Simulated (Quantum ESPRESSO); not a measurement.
# H (I4/mmm): potentials for phonons, part 2 of 3

Wanted: the same phonon run on H (I4/mmm) at several levels.

Quantum ESPRESSO 7.5; DFT LDA, scalar-relativistic, plane waves, PseudoDojo norm-conserving pseudopotentials.

So far. Step 2 (A probe with smearing): A gap of 8.3 eV opens on this mesh, so the crystal is taken as an insulator; the start stands at 0.83 GPa. Step 4 (Ground state): The cell stands at -0.03 GPa, close enough for phonons.

### Step 5. Linear response at Γ

At q = 0 one unit cell holds all displacements; symmetry groups them into irreducible representations that are solved one by one. The response to a field gives ε∞ and the Born charges, which polar modes need.

ph.in

```
phonons
&inputph
   prefix = 'x'
   outdir = './tmp'
   fildyn = 'g.dyn'
   tr2_ph = 1.0d-18
   epsil = .true.
/
0.000000000000 0.000000000000 0.000000000000
```

The run is started by

```console
$ OMP_NUM_THREADS=1 mpirun -n 4 ph.x -nk 4 -in ph.in > ph.out
```

The log of the run:

```text
[banners, grids, parts of the stress and lines that vanish by symmetry left out]
[banner, memory and clock lines left out]
Program PHONON v.7.5

     ./tmp/x.save/

     IMPORTANT: XC functional enforced from input :
     Exchange-correlation= PW
                           (   1   4   0   0   0   0   0)
     Any further DFT definition will be discarded
     Please, verify this is what you really want

     G-vector sticks info

     Reading collected, re-writing distributed wavefunctions in ./tmp/

     Number and degeneracy of irreps per q-point
       N         xq(1)         xq(2)         xq(3)   N irreps
       1   0.000000000   0.000000000   0.000000000       4
        1   2   1   2

     Calculation of q =    0.0000000   0.0000000   0.0000000

     phonons

     bravais-lattice index     =            0
     lattice parameter (alat)  =       5.2345  a.u.
     unit-cell volume          =     102.8998 (a.u.)^3
     number of atoms/cell      =            2
     number of atomic types    =            1
     kinetic-energy cut-off    =      74.0000  Ry
     charge density cut-off    =     296.0000  Ry
     convergence threshold     =      1.0E-18
     beta                      =       0.7000
     number of iterations used =            4
     Exchange-correlation= PW
                           (   1   4   0   0   0   0   0)

     celldm(1)=    5.23451  celldm(2)=    0.00000  celldm(3)=    0.00000
     celldm(4)=    0.00000  celldm(5)=    0.00000  celldm(6)=    0.00000

     crystal axes: (cart. coord. in units of alat)
               a(1) = ( -0.5075  0.5075  0.6963 )
               a(2) = (  0.5075 -0.5075  0.6963 )
               a(3) = (  0.5075  0.5075 -0.6963 )

     reciprocal axes: (cart. coord. in units 2 pi/alat)
               b(1) = ( -0.0000  0.9851  0.7181 )
               b(2) = (  0.9851 -0.0000  0.7181 )
               b(3) = (  0.9851  0.9851  0.0000 )

     Atoms inside the unit cell:

     Cartesian axes

     site n.  atom      mass           positions (alat units)
        1  H       1.0080   tau(    1) = (    0.00000    0.00000    1.25355  )
        2  H       1.0080   tau(    2) = (   -0.00000   -0.00000    0.13900  )

     Computing dynamical matrix for
                    q = (   0.0000000   0.0000000   0.0000000 )

     17 Sym.Ops. (with q -> -q+G )

     G cutoff =  205.4392  (   8871 G-vectors)     FFT grid: ( 30, 30, 30)
     number of k points=   163

     PseudoPot. # 1 for H  read from file:
     ./pseudo/H.upf
     Pseudo is Norm-conserving, Zval =  1.0
     Using radial grid of 1180 points,  3 beta functions with:
                l(1) =   0
                l(2) =   0
                l(3) =   1

     Mode symmetry, D_4h(4/mmm) point group:

     Electric field:
     Dielectric constant
     Born effective charges as d Force / d E

     Atomic displacements:
     There are    4 irreducible representations

     Representation     1      1 modes -  To be done

     Representation     2      2 modes -  To be done

     Representation     3      1 modes -  To be done

     Representation     4      2 modes -  To be done

     Alpha used in Ewald sum =   2.8000

     Electric Fields Calculation

      iter #   1   av.it.:   4.9
      thresh= 1.000E-02 alpha_mix =  0.700 |ddv_scf|^2 =  3.296E-08

      iter #   2   av.it.:   7.8
      thresh= 1.816E-05 alpha_mix =  0.700 |ddv_scf|^2 =  4.400E-10

      iter #   3   av.it.:   7.5
      thresh= 2.098E-06 alpha_mix =  0.700 |ddv_scf|^2 =  3.668E-11

      iter #   4   av.it.:   7.4
      thresh= 6.056E-07 alpha_mix =  0.700 |ddv_scf|^2 =  1.760E-13

      iter #   5   av.it.:   7.8
      thresh= 4.195E-08 alpha_mix =  0.700 |ddv_scf|^2 =  9.661E-18

      iter #   6   av.it.:   7.1
      thresh= 3.108E-10 alpha_mix =  0.700 |ddv_scf|^2 =  8.817E-19

     End of electric fields calculation

          Dielectric constant in cartesian axis

          (       1.877751004       0.000000000       0.000000000 )
          (       0.000000000       1.877751004       0.000000000 )
          (       0.000000000       0.000000000       2.288678168 )

          Effective charges (d Force / dE) in cartesian axis without acoustic sum rule applied (asr)

           atom    1  H     Mean Z*:        0.00002
      Ex  (        0.00002        0.00000        0.00000 )
      Ey  (       -0.00000        0.00002       -0.00000 )
      Ez  (        0.00000       -0.00000        0.00001 )
           atom    2  H     Mean Z*:        0.00002
      Ex  (        0.00002       -0.00000       -0.00000 )
      Ey  (       -0.00000        0.00002       -0.00000 )
      Ez  (        0.00000        0.00000        0.00001 )

          Effective charges Sum: Mean:        0.00003
              0.00003       -0.00000        0.00000
             -0.00000        0.00003       -0.00000
              0.00000       -0.00000        0.00003

          Effective charges (d Force / dE) in cartesian axis with asr applied:
           atom    1  H     Mean Z*:        0.00000
      E*x (        0.00000        0.00000        0.00000 )
      E*y (        0.00000       -0.00000        0.00000 )
      E*z (        0.00000       -0.00000        0.00000 )
           atom    2  H     Mean Z*:       -0.00000
      E*x (       -0.00000       -0.00000       -0.00000 )
      E*y (       -0.00000        0.00000       -0.00000 )
      E*z (       -0.00000        0.00000       -0.00000 )

     Representation #   1 mode #   1

     Self-consistent Calculation

      iter #   1   av.it.:   4.9
      thresh= 1.000E-02 alpha_mix =  0.700 |ddv_scf|^2 =  3.441E-07

      iter #   2   av.it.:   7.2
      thresh= 5.866E-05 alpha_mix =  0.700 |ddv_scf|^2 =  3.445E-09

      iter #   3   av.it.:   7.3
      thresh= 5.870E-06 alpha_mix =  0.700 |ddv_scf|^2 =  7.956E-11

      iter #   4   av.it.:   6.3
      thresh= 8.919E-07 alpha_mix =  0.700 |ddv_scf|^2 =  4.512E-14

      iter #   5   av.it.:   7.2
      thresh= 2.124E-08 alpha_mix =  0.700 |ddv_scf|^2 =  5.356E-16

      iter #   6   av.it.:   7.0
      thresh= 2.314E-09 alpha_mix =  0.700 |ddv_scf|^2 =  1.196E-19

     End of self-consistent calculation

     Convergence has been achieved

     Representation #   2 modes #   2   3

     Self-consistent Calculation

      iter #   1   av.it.:   3.3
      thresh= 1.000E-02 alpha_mix =  0.700 |ddv_scf|^2 =  5.580E-10

      iter #   2   av.it.:   6.9
      thresh= 2.362E-06 alpha_mix =  0.700 |ddv_scf|^2 =  5.493E-11

[...]
End of self-consistent calculation

     Convergence has been achieved

     Representation #   3 mode #   4

     Self-consistent Calculation

[...]
iter #   6   av.it.:   6.6
      thresh= 3.874E-10 alpha_mix =  0.700 |ddv_scf|^2 =  1.177E-20

     End of self-consistent calculation

     Convergence has been achieved

     Representation #   4 modes #   5   6

     Self-consistent Calculation

      iter #   1   av.it.:   4.0
      thresh= 1.000E-02 alpha_mix =  0.700 |ddv_scf|^2 =  1.979E-08

      iter #   2   av.it.:   7.1
      thresh= 1.407E-05 alpha_mix =  0.700 |ddv_scf|^2 =  9.505E-10

      iter #   3   av.it.:   7.4
      thresh= 3.083E-06 alpha_mix =  0.700 |ddv_scf|^2 =  8.126E-13

      iter #   4   av.it.:   6.5
      thresh= 9.014E-08 alpha_mix =  0.700 |ddv_scf|^2 =  6.316E-16

      iter #   5   av.it.:   6.5
      thresh= 2.513E-09 alpha_mix =  0.700 |ddv_scf|^2 =  2.749E-17

      iter #   6   av.it.:   6.5
      thresh= 5.243E-10 alpha_mix =  0.700 |ddv_scf|^2 =  2.194E-21

     End of self-consistent calculation

     Convergence has been achieved

     Number of q in the star =    1
     List of q in the star:
          1   0.000000000   0.000000000   0.000000000

          Dielectric constant in cartesian axis

          (       1.877751004       0.000000000       0.000000000 )
          (       0.000000000       1.877751004       0.000000000 )
          (       0.000000000       0.000000000       2.288678168 )

          Effective charges (d Force / dE) in cartesian axis without acoustic sum rule applied (asr)

           atom    1  H     Mean Z*:        0.00002
      Ex  (        0.00002        0.00000        0.00000 )
      Ey  (       -0.00000        0.00002       -0.00000 )
      Ez  (        0.00000       -0.00000        0.00001 )
           atom    2  H     Mean Z*:        0.00002
      Ex  (        0.00002       -0.00000       -0.00000 )
      Ey  (       -0.00000        0.00002       -0.00000 )
      Ez  (        0.00000        0.00000        0.00001 )

          Effective charges Sum: Mean:        0.00003
              0.00003       -0.00000        0.00000
             -0.00000        0.00003       -0.00000
              0.00000       -0.00000        0.00003

          Effective charges (d Force / dE) in cartesian axis with asr applied:
           atom    1  H     Mean Z*:        0.00000
      E*x (        0.00000        0.00000        0.00000 )
      E*y (        0.00000       -0.00000        0.00000 )
      E*z (        0.00000       -0.00000        0.00000 )
           atom    2  H     Mean Z*:       -0.00000
      E*x (       -0.00000       -0.00000       -0.00000 )
      E*y (       -0.00000        0.00000       -0.00000 )
      E*z (       -0.00000        0.00000       -0.00000 )

     Diagonalizing the dynamical matrix

     q = (    0.000000000   0.000000000   0.000000000 )

 **************************************************************************
     freq (    1) =      -0.022659 [THz] =      -0.755837 [cm-1]
     freq (    2) =      -0.022659 [THz] =      -0.755837 [cm-1]
     freq (    3) =       0.019240 [THz] =       0.641786 [cm-1]
     freq (    4) =       6.448842 [THz] =     215.110229 [cm-1]
     freq (    5) =       6.448842 [THz] =     215.110229 [cm-1]
     freq (    6) =     122.070774 [THz] =    4071.842743 [cm-1]
 **************************************************************************

     Mode symmetry, D_4h(4/mmm) point group:

     freq (   1-   2) =         -0.8  [cm-1]   --> E_u  X_5' M_5'  I
     freq (   3-   3) =          0.6  [cm-1]   --> A_2u X_4' M_4'  I
     freq (   4-   5) =        215.1  [cm-1]   --> E_g  X_5  M_5   R
     freq (   6-   6) =       4071.8  [cm-1]   --> A_1g X_1  M_1   R
```

It took 10 s on 4 MPI ranks of Arm Neoverse V2, shared host; 42 s of CPU time.

This step gave:

| Property | Result |
| --- | --- |
| miss of the charge sum rule | 4.00e-5 e |
| largest acoustic frequency at the zone centre before the sum rule | -0.76 cm⁻¹ |
| highest optical zone-centre mode (no LO-TO term) | 4072 cm⁻¹ |
| lowest optical zone-centre mode | 215.1 cm⁻¹ |
| mean high-frequency dielectric constant | 2.015 |

The Born charge (rows field, columns displacement), before the sum rule vanishes on all sites.

High-frequency dielectric tensor:

```
1.88 0.00 0.00
0.00 1.88 0.00
0.00 0.00 2.29
```

The acoustic modes at Γ come out as far as 0.8 cm⁻¹ from zero, where they should vanish, a small numerical error; the Born charges miss their sum rule by 4.0e-5 e, which is good.

### Step 6. Zone-centre analysis

A rigid shift of the crystal must cost nothing, but grids and finite bases break this; the acoustic sum rule is imposed before the matrix is diagonalised again.

dynmat.in

```
&input
   fildyn = 'g.dyn'
   asr = 'crystal'
   fileig = 'dynmat.eig'
   lperm = .true.
/
```

The run is started by

```console
$ dynmat.x -in dynmat.in > dynmat.out
```

The log of the run:

```text
[banner, memory and clock lines left out]
Program DYNMAT v.7.5

     Reading Dynamical Matrix from file g.dyn
     ...Force constants read
     ...epsilon and Z* read
     Acoustic Sum Rule: || Z*(ASR) - Z*(orig)|| =    3.883118E-05
     Acoustic Sum Rule: ||dyn(ASR) - dyn(orig)||=    6.403124E-08
     A direction for q was not specified:TO-LO splitting will be absent

     Polarizability (A^3 units)
     multiply by 0.747249 for Clausius-Mossotti correction
         1.065074    0.000000    0.000000
         0.000000    1.065074    0.000000
         0.000000    0.000000    1.563697

     IR activities are in (D/A)^2/amu units

# mode   [cm-1]    [THz]      IR
    1     -0.00   -0.0000    0.0000
    2      0.00    0.0000    0.0000
    3      0.00    0.0000    0.0000
    4    215.11    6.4488    0.0000
    5    215.11    6.4488    0.0000
    6   4071.84  122.0708    0.0000

Electronic dielectric permittivity tensor (relative, adimensional)
         1.877751    0.000000    0.000000
         0.000000    1.877751    0.000000
         0.000000    0.000000    2.288678

 ... with zone-center polar mode contributions
         1.877751   -0.000000   -0.000000
        -0.000000    1.877751    0.000000
        -0.000000    0.000000    2.288678
```

Wall time 0.48 s (1 thread).

Unit eigenvectors of the mass-weighted matrix after the sum rule; no LO-TO term. Modes at Γ:

| mode | frequency (cm⁻¹) | symmetry |
| --- | --- | --- |
| 1 | 0.0 | acoustic |
| 2 | 0.0 | acoustic |
| 3 | 0.0 | acoustic |
| 4 | 215.1 | Eg |
| 5 | 215.1 | Eg |
| 6 | 4071.8 | A1g |

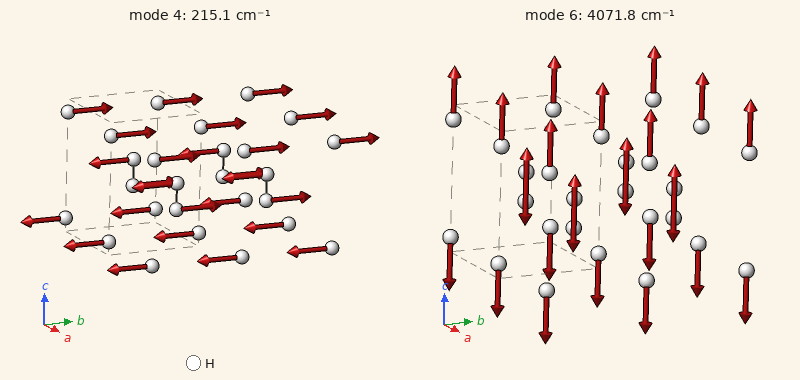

Displacement patterns of modes 4 and 6 at Γ; arrows are exaggerated. Bonds to atoms that aren't drawn are left out. 2×2×1 conventional cells are drawn. Some periodic images of atoms are drawn too.

The rule moves no optical mode by more than 0.1 cm⁻¹.

### Step 7. Relaxation, LDA, JTH PAW

Each level has its own equilibrium cell, and frequencies belong to that cell.

The potential files change with the level, under the same file names as before.

This step: DFT LDA, scalar-relativistic, plane waves, JTH PAW pseudopotentials (Quantum ESPRESSO 7.5).

relax.in

```
&control
   calculation = 'vc-relax'
   prefix = 'x'
   outdir = './tmp'
   pseudo_dir = './pseudo'
   tprnfor = .true.
   tstress = .true.
   forc_conv_thr = 2.0d-05
   etot_conv_thr = 1.0d-07
   nstep = 40
/
&system
   ibrav = 0
   nat = 2
   ntyp = 1
   ecutwfc = 40.0
   ecutrho = 200.0
   occupations = 'fixed'
   nbnd = 3
/
&electrons
   conv_thr = 1.0d-11
   mixing_beta = 0.7
   electron_maxstep = 100
/
&ions
/
&cell
   press_conv_thr = 0.2
/
ATOMIC_SPECIES
 H       1.0080  H.upf
CELL_PARAMETERS angstrom
    -1.405886566    1.405886566    1.928668408
     1.405886566   -1.405886566    1.928668408
     1.405886566    1.405886566   -1.928668408
ATOMIC_POSITIONS crystal
 H      0.900180838   0.900180838   0.000000000
 H      0.099819162   0.099819162   0.000000000
K_POINTS automatic
 12 12 12 0 0 0
```

The run is started by

```console
$ OMP_NUM_THREADS=1 mpirun -n 4 pw.x -nk 4 -in relax.in > relax.out
```

The log of the run:

```text
[banners, grids, parts of the stress and lines that vanish by symmetry left out]
[banner, memory and clock lines left out]
Program PWSCF v.7.5

[...]
kinetic-energy cutoff     =      40.0000  Ry
     charge density cutoff     =     200.0000  Ry
     scf convergence threshold =      1.0E-11
[...]
energy convergence thresh.=      1.0E-07
     force convergence thresh. =      2.0E-05
     press convergence thresh. =      2.0E-01
     Exchange-correlation= SLA PW NOGX NOGC
                           (   1   4   0   0   0   0   0)
[...]
16 Sym. Ops., with inversion, found
[...]
number of k points=   163
[...]
End of self-consistent calculation
[...]
highest occupied, lowest unoccupied level (ev):    -6.1049    1.0708
!    total energy              =      -2.28292558 Ry
[...]
convergence has been achieved in   6 iterations
[...]
charge density cutoff     =     200.0000  Ry
     scf convergence threshold =      1.0E-13
[...]
press convergence thresh. =      2.0E-01
     Exchange-correlation= SLA PW NOGX NOGC
                           (   1   4   0   0   0   0   0)
[...]
16 Sym. Ops., with inversion, found
[...]
number of k points=   163
[...]
c_bands:  1 eigenvalues not converged
[...]
End of self-consistent calculation
[...]
highest occupied, lowest unoccupied level (ev):    -5.8562    1.1672
!    total energy              =      -2.28286692 Ry
[...]
convergence has been achieved in   7 iterations
[...]
atom    1 type  1   force =     0.00000000    0.00000000   -0.00012343
     atom    2 type  1   force =    -0.00000000   -0.00000000    0.00012343
     Total force =     0.000175     Total SCF correction =     0.000000
[...]
total   stress  (Ry/bohr**3)                   (kbar)     P=       -0.74
[...]
XML data file, charge density, pseudopotentials, collected wavefunctions
```

Run time: 5.5 s. Hardware: 4 MPI ranks.

Relaxation path:

```csv
step,energy less that of the first step (eV),largest force (eV/Å),pressure (GPa),volume (Å³)
1,0.0000,0.0493,-0.25,15.25
2,-0.0001,0.0145,-0.41,15.23
3,-0.0002,0.0208,-0.41,15.18
4,-0.0004,0.0228,-0.37,15.10
5,-0.0006,0.0196,-0.31,14.99
6,-0.0008,0.0130,-0.20,14.81
7,-0.0010,0.0020,-0.03,14.56
8,-0.0010,0.0002,0.00,14.51
9,-0.0010,0.0003,0.00,14.51
10,0.0008,0.0032,-0.07,14.51
```

| conventional cell, symmetrised | before | after | change |
| --- | --- | --- | --- |
| a (Å) | 2.812 | 2.761 | -1.8 % |
| b (Å) | 2.812 | 2.761 | -1.8 % |
| c (Å) | 3.857 | 3.807 | -1.3 % |
| volume (Å³/atom) | 7.62 | 7.26 | -4.8 % |

The relaxed structure:

```
CELL_PARAMETERS angstrom
-1.38064 1.38064 1.90330
1.38064 -1.38064 1.90330
1.38064 1.38064 -1.90330
ATOMIC_POSITIONS crystal
H 0.89867 0.89867 0.00000
H 0.10133 0.10133 0.00000
```

Read from the output:

```
volume per atom   : 7.256 Å³
pressure          : -0.07467 GPa
gap on the k-mesh : 7.023 eV
```

The volume changes by -4.8 % from the cell with which this run began.

### Step 8. Self-consistent run for the response, LDA, JTH PAW

scf.in

```
&control
   calculation = 'scf'
   prefix = 'x'
   outdir = './tmp'
   pseudo_dir = './pseudo'
   tprnfor = .true.
   tstress = .true.
/
&system
   ibrav = 0
   nat = 2
   ntyp = 1
   ecutwfc = 40.0
   ecutrho = 200.0
   occupations = 'fixed'
   nbnd = 3
/
&electrons
   conv_thr = 1.0d-12
   mixing_beta = 0.7
   electron_maxstep = 100
/
ATOMIC_SPECIES
 H       1.0080  H.upf
CELL_PARAMETERS angstrom
    -1.380636816    1.380636816    1.903298681
     1.380636816   -1.380636816    1.903298681
     1.380636816    1.380636816   -1.903298681
ATOMIC_POSITIONS crystal
 H      0.898668485   0.898668485   0.000000000
 H      0.101331515   0.101331515   0.000000000
K_POINTS automatic
 12 12 12 0 0 0
```

The run is started by

```console
$ OMP_NUM_THREADS=1 mpirun -n 4 pw.x -nk 4 -in scf.in > scf.out
```

The log of the run:

```text
[banners, grids, parts of the stress and lines that vanish by symmetry left out]
[banner, memory and clock lines left out]
Program PWSCF v.7.5

[...]
kinetic-energy cutoff     =      40.0000  Ry
     charge density cutoff     =     200.0000  Ry
     scf convergence threshold =      1.0E-12
[...]
Exchange-correlation= SLA PW NOGX NOGC
                           (   1   4   0   0   0   0   0)
[...]
16 Sym. Ops., with inversion, found
[...]
number of k points=   163
[...]
End of self-consistent calculation
[...]
highest occupied, lowest unoccupied level (ev):    -5.8562    1.1672
!    total energy              =      -2.28286692 Ry
[...]
convergence has been achieved in   7 iterations
[...]
atom    1 type  1   force =     0.00000000    0.00000000   -0.00012351
     atom    2 type  1   force =    -0.00000000   -0.00000000    0.00012351
     Total force =     0.000175     Total SCF correction =     0.000000
[...]
total   stress  (Ry/bohr**3)                   (kbar)     P=       -0.74
[...]
XML data file, charge density, pseudopotentials, collected wavefunctions
```

The job ended after 1.4 s (4 MPI ranks; 5.3 s of CPU time).

[end of part 2 of 3]

[Host names and launcher messages were left out of these logs when they were recorded.]

[Logs are printed without paths, hosts, clocks, repeated set-up lines and the standing remarks that a program may print on its own settings, such as how far it seeks lower states.]

[Hosts, paths, dates, database ids (printed as entryN), source tags and the programs' standing remarks are cut or masked in the printed files.]
